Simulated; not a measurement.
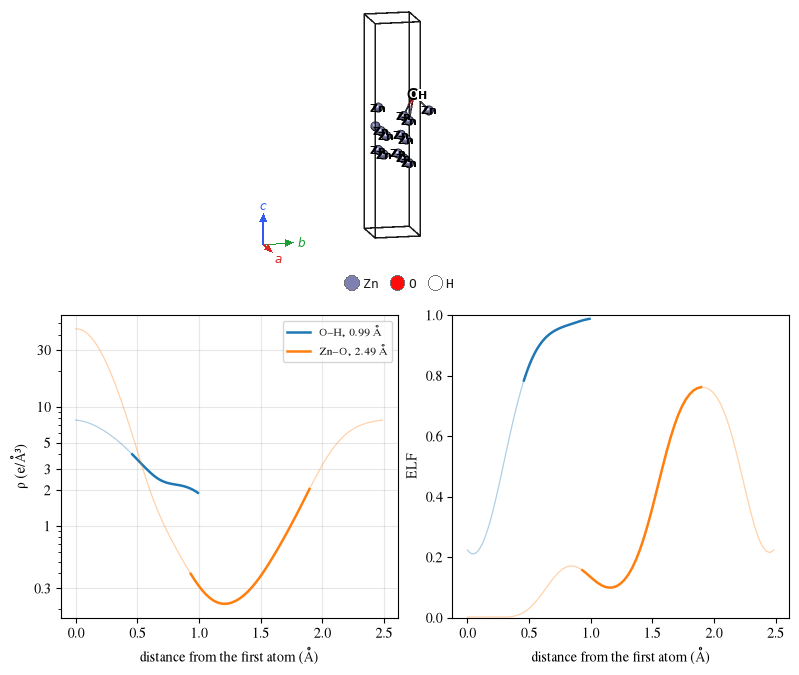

Zn₁₂H₂O (slab). Valence charge density (pseudo) and ELF along straight lines between neighbouring atoms. Thin, pale parts lie inside the atomic spheres. The structure is drawn too.

Not relaxed (largest force 1.0 eV/Å).

Level of theory: Kohn-Sham DFT of a periodic cell, PBE, built-in PAW.

Core electrons are frozen (PAW), and the valence fields are smoothed inside the atomic spheres.

Input

```
crystal:
  lattice:
    - [5.3295961064, 0.0, 0.0]
    - [0.0, 4.9467, 0.0]
    - [0.0, 0.0, 23.3848265569]
  atoms:
    - { symbol: Zn, position: [0.5, 0.75, 0.3421021738] }
    - { symbol: Zn, position: [0.0, 0.75, 0.3421021738] }
    - { symbol: Zn, position: [0.75, 0.25, 0.3749979037] }
    - { symbol: Zn, position: [0.25, 0.25, 0.3749979037] }
    - { symbol: Zn, position: [0.75, 0.75, 0.4407893633] }
    - { symbol: Zn, position: [0.25, 0.75, 0.4407893633] }
    - { symbol: Zn, position: [0.0, 0.25, 0.4736850932] }
    - { symbol: Zn, position: [0.5, 0.25, 0.4736850932] }
    - { symbol: Zn, position: [0.0, 0.75, 0.5394765529] }
    - { symbol: Zn, position: [0.5, 0.75, 0.5394765529] }
    - { symbol: Zn, position: [0.25, 0.25, 0.5723722827] }
    - { symbol: Zn, position: [0.75, 0.25, 0.5723722827] }
    - { symbol: O, position: [0.75, 0.9166666667, 0.6519110381] }
    - { symbol: H, position: [0.5708910055, 0.9698811004, 0.6519110381] }
    - { symbol: H, position: [0.842693382, 1.0901727805, 0.6519110381] }
hamiltonian:
  xc: pbe
  pseudopotentials: { kind: paw }
kpoints:
  mp_grid: { grid: [5, 6, 1] }
scf:
  occupations: { method: fermi_dirac, width: 0.05 }
output:
  forces: true
  eigenvalues: true
  write_density: true
  write_potential: true
  elf: true
  volumetric_format: npy
efield:
  axis: 3
  dipole_correction: true
  ramp_width: 0.04
```

Run with:

```sh
dft run input.yaml --threads 4 --pin off --max-ram 11264MiB --backend cpu --events-out ev --progress --plain --runs-dir out
```

### Compare the contacts.

O–H (0.99 Å): the density is about 3.6 e/Å³ at the midpoint; the ELF climbs to about 1 towards the hydrogen, as it does in any bond to H; an ordinary covalent bond to hydrogen.
Zn–O (2.49 Å): ρ at the midpoint is about 0.22 e/Å³; the ELF is about 0.10 at the midpoint (no localised pair shows between them).

The PBE single point behind this (15 atoms in its input) took 36 s of wall time on 4 threads of Arm Neoverse V2, with a peak memory of 1.7 GiB. The host was shared, and the program was a development build.
